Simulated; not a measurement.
# Monolayer T-CdCl2: surface electronic structure, part 3 of 3

Wanted: the bands by layer, the work function or ionisation potential, and valence spectra of monolayer T-CdCl2.

DFT, PBEsol, plane-wave PAW, default files, scalar-relativistic (the session's first sound run).

So far, gap on the k-mesh (eV): step 2 (relaxing the atoms) 3.99; step 3 (layer-resolved bands, DOS and potential) 3.99.

## (4) With spin–orbit coupling

This step: DFT, PBEsol, plane-wave PAW, default files, with spin-orbit coupling.

Spin–orbit coupling splits and shifts levels of heavy atoms, so the bands are solved again with spinors.

File input.yaml:

```yaml
crystal:
  lattice:
    - [3.8500000002, 0.0, 0.0]
    - [-1.9250000001, 3.3341978048, 0.0]
    - [0.0, 0.0, 17.91]
  atoms:
    - { symbol: Cl, position: [0.3333333333, 0.6666666667, 0.5784675729] }
    - { symbol: Cd, position: [0.6666666667, 0.3333333333, 0.5] }
    - { symbol: Cl, position: [0.0, 0.0, 0.4215324271] }
kpoints:
  mp_grid: { grid: [12, 12, 1] }
  band_path:
    path:
      - [0.3333333333333, 0.3333333333333, 0.0]
      - [0.0, 0.0, 0.0]
      - [0.5, 0.0, 0.0]
      - [0.3333333333333, 0.3333333333333, 0.0]
    npoints: 20
scf:
  occupations: { method: fermi_dirac, width: 0.02 }
  n_extra_bands: 16
hamiltonian:
  xc: pbesol
  pseudopotentials: { kind: paw_fr }
output:
  forces: true
  write_potential: true
  volumetric_format: []
  fatbands: true
magnetization:
  noncollinear: true
  spin_orbit: true
```

Launch:

```console
$ dft run input.yaml --threads 4 --pin off --max-ram 10240MiB --backend cpu --events-out ev --progress --plain --runs-dir out
```

Numbers of over 12 decimals in the logs are rounded to 6 here.

The program printed:

```text
[...]
non-collinear run that drives no moment, with spin-orbit: no starting moment large enough to seed its density (crystal.atoms[].spin), no starting occupations that ask for one, no magnetisation constraint and no magnetic field, so the semilocal B_xc is pinned to zero
Crystal: 3 atoms, lattice volume = 229.905 Å³
Basis set: ecut = 420 eV, 4511 PW (Γ), exchange–correlation on 54×54×240 points (8 copies of the dense FFT grid, shifted against one another)
Bands: 50, of which v1, the nominal top of the filled ones, is band 34 counted from 1 (33 counted from 0)
Symmetry: 12 space group operations + 12 with time reversal
[...]
k-points: 19 of 144
Projection manifold: j_resolved (fully-relativistic pseudo-atomic orbitals)
[...]
SCF iter   1: F=—  HF=-10312.146603 eV  |F-HF|=—  |Δ(HF+E_count)|=         —  Δρ=1.86e-2  dr2=1.78e0  dr2_m=0.00e0 (ungated)  ethr=3.10e-3  |M|=0.00e0 ∫|m|=0.00e0 μB  |m|>n=0.0e0 m-floor=0.0e0 τ_xc=0.0e0  β_m=0.30  ⟨swp⟩=9.7  Hψ=2774  notcnv=0  defer=64
[...]
spin=Noncollinear: Resta preconditioning applied to the charge; magnetization (m_x, m_y, m_z) channels mix plain (no charge-response kernel on spin).
SCF iter   2: F=—  HF=-10311.697233 eV  |F-HF|=—  |Δ(HF+E_count)|=   4.49e-1  Δρ=1.00e-2  dr2=3.64e-1  dr2_m=0.00e0 (ungated)  ethr=3.10e-3  |M|=0.00e0 ∫|m|=0.00e0 μB  |m|>n=0.0e0 m-floor=0.0e0 τ_xc=0.0e0  β_m=0.41  ⟨swp⟩=3.1  Hψ=721  notcnv=0  defer=204
[...]
SCF iter   8: F=-10311.585901 eV  HF=-10311.585901 eV  |F-HF|=9.03e-9  |Δ(HF+E_count)|=   7.74e-8  Δρ=2.23e-6  dr2=1.14e-8  dr2_m=0.00e0 (ungated)  ethr=2.94e-10  |M|=0.00e0 ∫|m|=0.00e0 μB  |m|>n=0.0e0 m-floor=0.0e0 τ_xc=0.0e0  ⟨swp⟩=20.1  Hψ=4008  notcnv=0
SCF 1 converged in 8 iterations: F = -10311.585901 eV  dr2 = 1.14e-8
[...]
SCF converged after 8 iterations
Magnetization: |M| = 0.0000 μB,  M = (+0.0000, +0.0000, +0.0000) μB
Absolute magnetization: 0.0000 μB (∫|m|)
  site 0: m = (+0.0000, +0.0000, +0.0000) μB, |m| = 0.0000 μB  (R = 1.08 Å)
  site 1: m = (+0.0000, +0.0000, +0.0000) μB, |m| = 0.0000 μB  (R = 1.08 Å)
  site 2: m = (+0.0000, +0.0000, +0.0000) μB, |m| = 0.0000 μB  (R = 1.08 Å)
Free energy (F): -10311.585901 eV
[...]
Internal energy: -10311.585901 eV  (E = F + TS)
E sigma→0 (E₀):  -10311.585901 eV
Fermi energy:    -2.143843 eV
[...]
--- Forces (eV/Å), atoms counted from 1 ---
  atom   1  Cl    -0.00000000    -0.00000000     0.03067695
  atom   2  Cd    -0.00000000     0.00000000     0.00000000
  atom   3  Cl     0.00000000     0.00000000    -0.03067695
  max |Σ_I F_I| component: 9.25e-18 eV/Å
--- Band table (eV; the first three rows and the last of 19) ---
  k-point 0: bands = [... 30 lower, -4.1846, -4.1846, -4.1430, -4.1430, -0.1775, -0.1775, 1.9159, 1.9159, ... 12 higher]
  k-point 1: bands = [... 30 lower, -4.3178, -4.3178, -4.1692, -4.1692, 0.0198, 0.0198, 2.1575, 2.1575, ... 12 higher]
  k-point 2: bands = [... 30 lower, -4.6192, -4.6192, -4.1842, -4.1842, 0.4625, 0.4625, 2.6843, 2.6843, ... 12 higher]
  k-point 18: bands = [... 30 lower, -4.4284, -4.4284, -4.4018, -4.4018, 1.3009, 1.3009, 4.4049, 4.4049, ... 12 higher]
```

Wall time 57 s (4 threads of Arm Neoverse V1, shared host); peak memory 1.2 GiB; 3.8 min of CPU time.

Numbers from this step:

```yaml
free_energy: -10311.5859 eV
fermi_energy: -2.144 eV
gap_on_the_k_mesh: 3.965 eV
gap_on_the_path: 3.966 eV
least_direct_gap_on_the_path: 3.966 eV
valence_top_on_path: 0 eV
ionisation_potential_upper_face: 7.930 eV
upper_vacuum_level_less_the_lowest_empty_level_kohn_sham_affinity: 3.964 eV
ionisation_potential_lower_face: 7.930 eV
```

Electronic bands along the path, in eV, zero at the valence-band maximum; v1 is the highest filled band, c1 the lowest empty one:

```
point     v4     v3     v2     v1
    K  -0.28  -0.28  -0.26  -0.26
    Γ  -0.04  -0.04   0.00   0.00
    M  -0.17  -0.17  -0.06  -0.06
    K  -0.28  -0.28  -0.26  -0.26
```

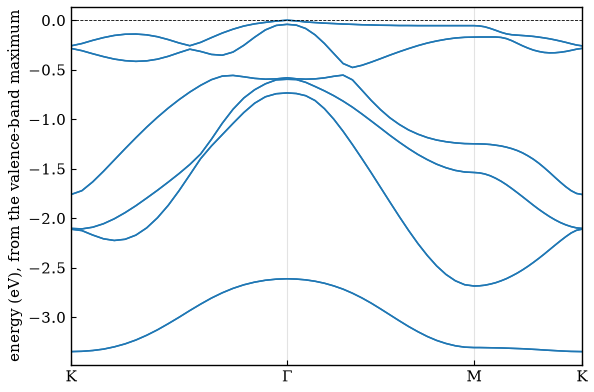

Electronic bands along the path.

Side by side:

```csv
quantity,this run,base run,difference
"ionisation potential, upper face (eV)",7.9298,7.9538,-0.0240
upper vacuum level less the lowest empty level (Kohn–Sham affinity) (eV),3.9643,3.9658,-0.00150
gap on the k-mesh (eV),3.9655,3.9880,-0.0225
```

## (5) Outcome

- ionisation potential: 7.95 eV
- electron affinity (Kohn–Sham): 3.97 eV

What this shows: The valence top of monolayer T-CdCl2 lies 7.95 eV below the vacuum and the lowest empty level 3.97 eV without spin–orbit coupling (7.93 and 3.96 eV with it). The gap on the path is direct at Γ. At 21.2 eV the valence spectrum has its highest listed peaks within 10.8 eV at 0.2 eV (Cl 3p), 1.3 eV (Cl 3p) and 6.1 eV (Cd 4d). At 1486.7 eV the valence spectrum has its highest listed peak within 13 eV at 6.0 eV (Cd 4d). The shell named is the one with most of the intensity, cross sections included, not always the one with most states there. In the main run, from 1486.7 eV towards hard X-rays the Cl 3s share grows by 16 points, as its cross section falls more slowly with photon energy than those of the shells it gains on. With spin-orbit coupling on, the ionisation potential moves from 7.95 to 7.93 eV. The in-plane lattice is the parent's, not this functional's own, and band edges are sensitive to such strain. Semilocal functionals put filled localised shells such as Cd 4d too near the top of the filled states. The affinity uses the Kohn–Sham gap, which is too small, so the true affinity is lower and the true ionisation potential usually higher.

[Logs are printed without paths, hosts, clocks, repeated set-up lines and the standing remarks that a program may print on its own settings, such as how far it seeks lower states.]

[Hosts, paths, dates, database ids (printed as entryN), source tags and the programs' standing remarks are cut or masked in the printed files.]

[Maps of the electrostatic potential energy from the program leave out the sawtooth potential of an applied field or a dipole correction, so their vacuum need not be flat; work functions include it.]
